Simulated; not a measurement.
Run report: MnAu$_{2}$, single-point calculation

- system: MnAu$_{2}$ (3 atoms in the cell)
- method: DFT, PBE, PAW with the program's default frozen-core files, scalar-relativistic, spin-polarised

The structure derives from an entry of the Crystallography Open Database. It belongs to a series of runs on one base structure; here: free moments from the typed start, PAW files. Figures and captions count atoms from 1; the log counts them from 0 in places.

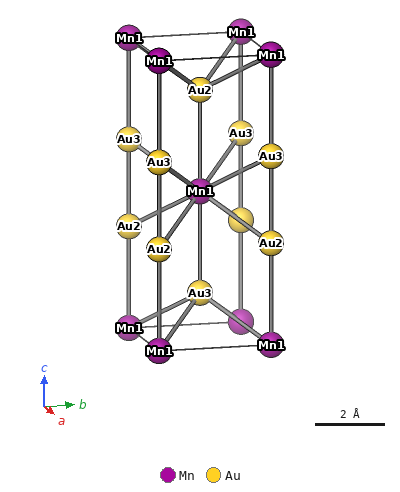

**Figure 1.** The structure as given in the input (ball-and-stick view of the cell 2 times as large as that of the calculation, set on its symmetry axes, seen slightly off an axis; atoms are numbered from 1 in the order of the input). An atom can appear more than once, as a periodic image.

Results in brief:

```tsv
quantity	value
outcome	converged
space group (tolerance 0.01 Å)	I4/mmm (139)
electrons treated	53
free energy	−30197.5899 eV
Fermi energy	19.209 eV
net moment of the cell	4.01 μB
integrated absolute moment	4.27 μB
pressure	9.08 GPa
largest force (length of the vector)	2.130 eV/Å
hardware	2 threads of Arm Neoverse V2, 24 GiB of memory available, shared host
wall time	20 s (CPU time 39 s)
peak memory	0.62 GiB
```

Remarks:

Spin–orbit coupling is left out, which matters for Au.

The input:
```yaml
crystal:
  lattice:
    - [-1.6815, 1.6815, 4.296]
    - [1.6815, -1.6815, 4.296]
    - [1.6815, 1.6815, -4.296]
  atoms:
    - { symbol: Mn, position: [0.0, 0.0, 0.0], spin: 4.0 }
    - { symbol: Au, position: [0.35, 0.35, 0.0] }
    - { symbol: Au, position: [0.65, 0.65, 0.0] }
magnetization:
  spin_polarized: true
kpoints:
  mp_grid: { grid: [12, 12, 12] }
scf:
  occupations: { method: fermi_dirac, width: 0.05 }
  lower_state_search: "off"
hamiltonian:
  xc: pbe
  pseudopotentials: { kind: paw }
output:
  forces: true
  stress: true
  eigenvalues: true
```

Run as:
```bash
dft run input.yaml --threads 2 --pin off --max-ram 6144MiB --backend cpu --events-out ev --progress --plain --runs-dir out
```

Log:
```
basis.fft_grid_basis auto: the FFT boxes are laid along the combinations [[1, 0, 1], [0, 1, 1], [0, 0, 1]] of the cell's own vectors, 3.363, 3.363 and 4.910 Å long. The dense box has 24×24×36 points. Along the cell's own vectors, as sized, it would have 36×36×36, 2.25 times as many. Of the 16 symmetry operations that the crystal satisfies within crystal.symmetry.tolerance (time reversal apart; of a slab, those that keep its plane) the dense box along the cell's own vectors carries 16, and the one as laid loses 12 of those. basis.fft_grid_basis: typed keeps the cell's own vectors: state it where this run's energies or levels are differenced outside the engine with another run's, or held beside a run that keeps those vectors.
Engine: dft, aarch64-unknown-linux-gnu
Pseudopotentials: kind: paw
Pseudopotential: Mn, paw, valence charge 15, recommended cutoff 420 eV (normal), Mn.paw
Pseudopotential: Au, paw, valence charge 19, recommended cutoff 420 eV (normal), Au.paw
Functional definition: PBE
  parameter kappa = 0.804
  parameter beta = 0.06672455060314922
  exchange = pbe_x(kappa = kappa, mu = beta*pi^2/3)
  correlation = pbe_c(beta = beta)
Crystal: 3 atoms, lattice volume = 48.587 Å³
Basis set: ecut = 420 eV, 963 PW (Γ), FFT grids on a1+a3, a2+a3, a3, exchange–correlation on 48×48×72 points (8 copies of the dense FFT grid, shifted against one another)
Bands: 35, of which v1, the nominal top of the filled ones, is band 27 counted from 1 (26 counted from 0)
Symmetry: 16 space group operations
Space group: I4/mmm (ITA 139), of the structure as read, at distance tolerance 3.6e-5 Å
Magnetic group: BNS 139.531 (UNI 1191), of the structure as read, at distance tolerance 3.6e-5 Å
k-points: 163 of 1728
Non-local potential: Mn, projectors of the file, l = 0: 3, l = 1: 2, l = 2: 3, l = 3: 1
Non-local potential: Au, projectors of the file, l = 0: 3, l = 1: 2, l = 2: 2, l = 3: 1
PAW form: soft (Blöchl's): semilocal exchange-correlation on the pseudo side does not see the compensation charge
PAW one-centre angular grid: Mn, 590 points (default); XC on 64 Gauss nodes
PAW one-centre angular grid: Au, 590 points (default); XC on 64 Gauss nodes
Initial density: superposition of atomic densities (chi_scale 0.1, normalization cell, long waves kept (reshape's long-wave potential 0.00 eV rms))
Starting moments: Σ|m| = 4 μB on 1 of 3 sites
Initial wavefunctions: pseudopotential atomic-orbital guess
Functional: x = pbe(κ = 0.804, μ = 0.2195149727645171), c = pbe(β = 0.06672455060314922)
SCF iter   1: F=—  HF=-30212.738625 eV  |F-HF|=—  |Δ(HF+E_count)|=         —  Δρ=4.32e-1 (↑1.61e-1 ↓4.32e-1)  dr2=2.22e2  dr2_m=1.19e1  M=0.572 μB ∫|m|=0.729 μB  β_m=0.30  ethr=3.10e-3  ⟨swp⟩=5.3  Hψ=39692  notcnv=0  defer=28
preconditioner: auto → Kerker (q_TF=auto, 2.768 Å⁻¹)  [metal: Δε(μ)=0.001 eV  Ē_g=9.503 eV  σ=0.050 eV  W_gap=0.01  n_scr=14 (ndim 8)  ℏωp=28.7 eV  f_vac=0.000  D(μ)=4.25/eV (n_scr^D=44)]
spin=Collinear: Kerker preconditioning applied to the charge; magnetization (m = ρ↑ − ρ↓) channel mixes plain (no charge-response kernel on spin).
SCF iter   2: F=—  HF=-30201.328950 eV  |F-HF|=—  |Δ(HF+E_count)|=    1.14e1  Δρ=1.58e-1 (↑1.58e-1 ↓8.54e-2)  dr2=1.99e1  dr2_m=6.33e-1  M=3.604 μB ∫|m|=3.681 μB  β_m=0.30  ethr=3.10e-3  ⟨swp⟩=4.0  Hψ=29354  notcnv=0  defer=625
SCF iter   3: F=—  HF=-30198.061761 eV  |F-HF|=—  |Δ(HF+E_count)|=    3.27e0  Δρ=4.85e-2 (↑3.97e-2 ↓4.85e-2)  dr2=2.36e0  dr2_m=3.69e-2  M=3.909 μB ∫|m|=4.064 μB  β_m=0.30  ethr=3.10e-3  ⟨swp⟩=3.6  Hψ=25935  notcnv=0  defer=786
SCF iter   4: F=—  HF=-30197.739069 eV  |F-HF|=—  |Δ(HF+E_count)|=   3.23e-1  Δρ=3.54e-2 (↑3.54e-2 ↓1.47e-2)  dr2=1.39e0  dr2_m=1.15e-1  M=3.902 μB ∫|m|=4.071 μB  β_m=0.30  ethr=3.10e-3  ⟨swp⟩=2.7  Hψ=22644  notcnv=0  defer=730
SCF iter   5: F=—  HF=-30197.604569 eV  |F-HF|=—  |Δ(HF+E_count)|=   1.35e-1  Δρ=2.51e-2 (↑8.66e-3 ↓2.51e-2)  dr2=3.07e-1  dr2_m=7.67e-2  M=3.989 μB ∫|m|=4.179 μB  β_m=0.30  ethr=2.62e-3  ⟨swp⟩=2.5  Hψ=15921  notcnv=0  defer=744
SCF iter   6: F=—  HF=-30197.625952 eV  |F-HF|=—  |Δ(HF+E_count)|=   2.14e-2  Δρ=2.15e-2 (↑7.28e-3 ↓2.15e-2)  dr2=3.39e-1  dr2_m=5.02e-2  M=4.000 μB ∫|m|=4.203 μB  β_m=0.30  ethr=5.80e-4  ⟨swp⟩=2.1  Hψ=15942  notcnv=0  defer=714
Mixer restart at iter 6: flushing history
spin-set hold released at iteration 6 (the charge has settled, or the pull on large starting moments outlasts its swing): the magnetisation degrees of freedom join the quasi-Newton model from the next iteration; the mixer history was flushed
SCF iter   7: F=—  HF=-30197.583394 eV  |F-HF|=—  |Δ(HF+E_count)|=   4.26e-2  Δρ=1.04e-2 (↑9.83e-3 ↓1.04e-2)  dr2=2.57e-2  dr2_m=4.09e-2  M=4.003 μB ∫|m|=4.219 μB  β_m=0.39  ethr=5.80e-4  ⟨swp⟩=2.3  Hψ=13680  notcnv=0  defer=714
SCF iter   8: F=—  HF=-30197.585924 eV  |F-HF|=—  |Δ(HF+E_count)|=   2.53e-3  Δρ=6.14e-3 (↑6.14e-3 ↓5.39e-3)  dr2=3.96e-3  dr2_m=1.38e-2  M=4.005 μB ∫|m|=4.235 μB  β_m=0.60  ethr=4.85e-5  ⟨swp⟩=1.9  Hψ=15480  notcnv=0  defer=713
SCF iter   9: F=—  HF=-30197.589884 eV  |F-HF|=—  |Δ(HF+E_count)|=   3.96e-3  Δρ=1.16e-3 (↑1.16e-3 ↓4.78e-4)  dr2=6.23e-4  dr2_m=1.76e-4  M=4.008 μB ∫|m|=4.259 μB  β_m=0.72  ethr=7.47e-6  ⟨swp⟩=2.0  Hψ=20976  notcnv=0  defer=713
SCF iter  10: F=—  HF=-30197.589919 eV  |F-HF|=—  |Δ(HF+E_count)|=   3.54e-5  Δρ=1.58e-4 (↑1.58e-4 ↓1.01e-4)  dr2=1.98e-5  dr2_m=3.71e-6  M=4.009 μB ∫|m|=4.264 μB  β_m=0.84  ethr=1.18e-6  ⟨swp⟩=1.8  Hψ=13668  notcnv=0  defer=711
SCF iter  11: F=—  HF=-30197.589916 eV  |F-HF|=—  |Δ(HF+E_count)|=   3.09e-6  Δρ=8.64e-5 (↑8.64e-5 ↓8.06e-5)  dr2=1.35e-5  dr2_m=6.69e-8  M=4.009 μB ∫|m|=4.265 μB  β_m=0.92  ethr=3.74e-8  ⟨swp⟩=2.0  Hψ=18754  notcnv=0  defer=711
SCF iter  12: F=—  HF=-30197.589915 eV  |F-HF|=—  |Δ(HF+E_count)|=   1.50e-6  Δρ=1.07e-5 (↑1.07e-5 ↓1.03e-5)  dr2=3.13e-7  dr2_m=7.57e-9  M=4.009 μB ∫|m|=4.265 μB  β_m=0.96  ethr=2.54e-8  ⟨swp⟩=1.6  Hψ=11515  notcnv=0  defer=711
iter 13 met the thresholds in force, and the SCF goes on: an eigenvalue changes by 1.33 meV, over its tolerance of 0.50 meV (output.eigenvalues, Limitations)
SCF iter  13: F=-30197.589915 eV  HF=-30197.589915 eV  |F-HF|=6.65e-8  |Δ(HF+E_count)|=   2.17e-8  Δρ=6.51e-6 (↑4.62e-6 ↓6.51e-6)  dr2=8.39e-8  dr2_m=6.71e-10  M=4.009 μB ∫|m|=4.265 μB  β_m=0.98  ethr=1.89e-10  ⟨swp⟩=10.2  Hψ=49308  notcnv=0
SCF iter  14: F=-30197.589915 eV  HF=-30197.589915 eV  |F-HF|=2.36e-9  |Δ(HF+E_count)|=   1.09e-8  Δρ=1.09e-6 (↑1.09e-6 ↓6.90e-7)  dr2=2.84e-9  dr2_m=4.80e-11  M=4.009 μB ∫|m|=4.265 μB  ethr=1.58e-10  ⟨swp⟩=2.0  Hψ=31562  notcnv=0
SCF 1 converged in 14 iterations: F = -30197.589915 eV  dr2 = 2.84e-9
  greatest PAW one-centre occupation: 1.002 electrons in one spin orbital (limit 2), on the Mn atom at site 0 (counted from 0), in its partial waves of l = 1
```

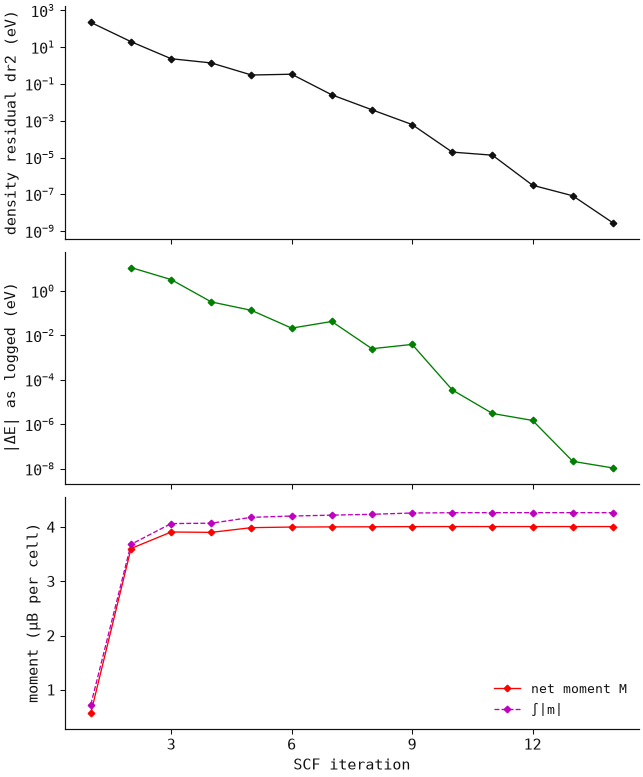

**Figure 2.** Convergence of the self-consistent field: density residual dr2, size of the energy change and magnetic moment against the SCF iteration. The residual falls almost steadily, with no more than small rises. The net moment goes from 0.6 to 4.0 μB per cell.

```
SCF converged after 14 iterations
an eigenvalue changed by more than its tolerance at an iteration that met the thresholds in force, so the SCF went on 1 time: the last check found none over its tolerance
Magnetization: 4.0089 μB (28.5044 up, 24.4956 down)
Absolute magnetization: 4.2682 μB (∫|ρ↑−ρ↓|, with the PAW one-centre terms)
Spin contamination: 0.1733 ħ² per cell (⟨S²⟩ above its minimum at these occupations)
Per-site moments (μB) at R_I (Å): [(3.8078256506386285, 1.115725950940967), (0.08197118894929975, 1.06326), (0.08197118894930022, 1.06326)]
Free energy (F): -30197.589915 eV
Harris-Foulkes:  -30197.589915 eV  (|F-HF|=2.36e-9)
Internal energy: -30197.583492 eV  (E = F + TS)
E sigma→0 (E₀):  -30197.586703 eV
Entropy (-TS):   -0.006423 eV (-2.141 meV/atom)
Fermi energy:    19.209456 eV
--- Per-component energies (eV) ---
  E_band       = -662.512050
  E_kinetic    = 1512.270069
  E_local      = -5361.483923  (includes V_loc(G=0)·N_el)
  E_nonlocal   = 394.021920
  E_hartree    = 2257.864152
  E_xc         = -569.985532
  E_vxc        = -696.369577  (∫ρ·V_xc dr)
  E_paw        = -20716.552932  (= ΣΔE_a)
  E_vpaw       = -1026.681502  (= ΣTr[D̂ρ^β])
  E_aug_tail   = 0.002777  (compensation charges beyond the density's cutoff)
  E_ewald      = -7713.720024
  E_smearing   = -0.006423  (= −TS)
  E_closure    = -0.000000  (closes the sum)
  Σ components = -30197.589915   (vs F -30197.589915, Δ=0.00e0)
--- Forces (eV/Å), atoms counted from 1 ---
  atom   1  Mn    -0.00000000     0.00000000    -0.00000000
  atom   2  Au     0.00000000     0.00000000    -2.12959243
  atom   3  Au    -0.00000000     0.00000000     2.12959243
  max |Σ_I F_I| component: 4.44e-16 eV/Å
--- Stress (GPa, compression-positive) ---
        5.719107       0.000000       0.000000
        0.000000       5.719107       0.000000
        0.000000       0.000000      15.807977
  P = ⅓ Tr σ = 9.0821 GPa (90.821 kbar)
--- Band table (eV; the first three rows and the last of 326) ---
  k-point 0 ↑: bands = ["-86.7342", "-86.7173", "-62.0838", "-38.3454", "-38.1541", "-38.1541", "-38.1237", "-38.1237", "-38.0876", "-30.8377", "-30.8377", "-30.8147", "9.5231", "13.4101", "13.4279", "13.6074", "13.7328", "14.0394", "14.6215", "14.6215", "14.9284", "14.9284", "15.9629", "16.0169", "16.6780", "16.6780", "17.2092", "17.7052", "21.3352", "22.3831", "28.2926", "28.2926", "28.8075", "28.8075", "29.6592"]
  k-point 1 ↑: bands = ["-86.7340", "-86.7174", "-62.0837", "-38.3442", "-38.1556", "-38.1536", "-38.1278", "-38.1243", "-38.0869", "-30.8389", "-30.8385", "-30.8144", "9.7416", "13.4793", "13.5018", "13.5688", "13.7042", "14.0461", "14.3097", "14.7481", "14.8686", "14.9127", "15.6635", "16.1444", "16.6976", "17.0804", "17.1826", "17.7876", "21.5746", "22.5756", "26.7975", "27.0259", "27.5577", "28.1951", "31.9606"]
  k-point 2 ↑: bands = ["-86.7333", "-86.7179", "-62.0834", "-38.3406", "-38.1598", "-38.1512", "-38.1394", "-38.1258", "-38.0859", "-30.8417", "-30.8407", "-30.8138", "10.3510", "13.4033", "13.5156", "13.6284", "13.7463", "13.9838", "14.1522", "14.4745", "14.8765", "15.0422", "15.7294", "16.2376", "16.7424", "17.1207", "17.5188", "17.8193", "22.2977", "23.1116", "24.8570", "25.4912", "26.2246", "26.8959", "32.4711"]
  k-point 162 ↓: bands = ["-86.6607", "-86.6559", "-57.9313", "-38.2122", "-38.0948", "-38.0948", "-38.0590", "-38.0238", "-38.0238", "-26.7595", "-26.7595", "-26.7512", "11.7727", "12.2471", "12.5267", "12.7896", "13.7778", "13.7778", "14.8162", "14.9914", "15.4012", "16.1914", "16.1914", "16.9700", "20.1200", "20.5775", "20.5775", "20.7569", "20.9668", "24.3259", "24.3259", "29.9597", "30.0261", "32.7607", "33.3289"]
```

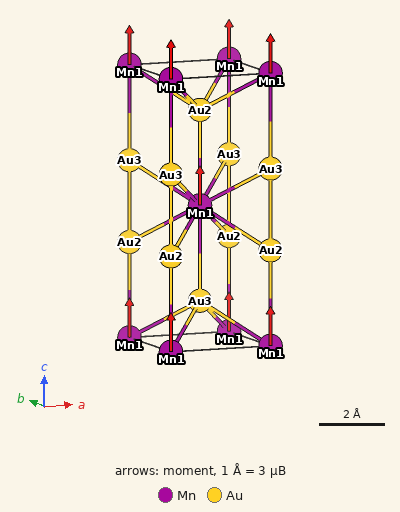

**Figure 3.** Magnetic moments of the sites as red arrows (ball-and-stick view of the cell 2 times as large as that of the calculation, set on its symmetry axes, seen slightly off an axis; atoms are numbered from 1 in the order of the input); small moments hardly show. The run is collinear, so the axis drawn is arbitrary. Site moments: Mn1 (3.81 μB); Au2, Au3 (0.08 μB). They are counted near the atoms and needn't add up to the moment of the cell.

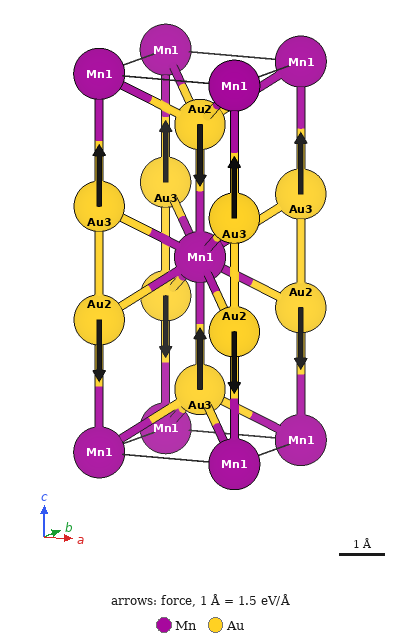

**Figure 4.** Forces on the atoms as black arrows (ball-and-stick view of the cell 2 times as large as that of the calculation, set on its symmetry axes, seen at an oblique angle; atoms are numbered from 1 in the order of the input). The largest act on Au2, Au3 (2.13 eV/Å). The geometry is not a stationary point of this energy.
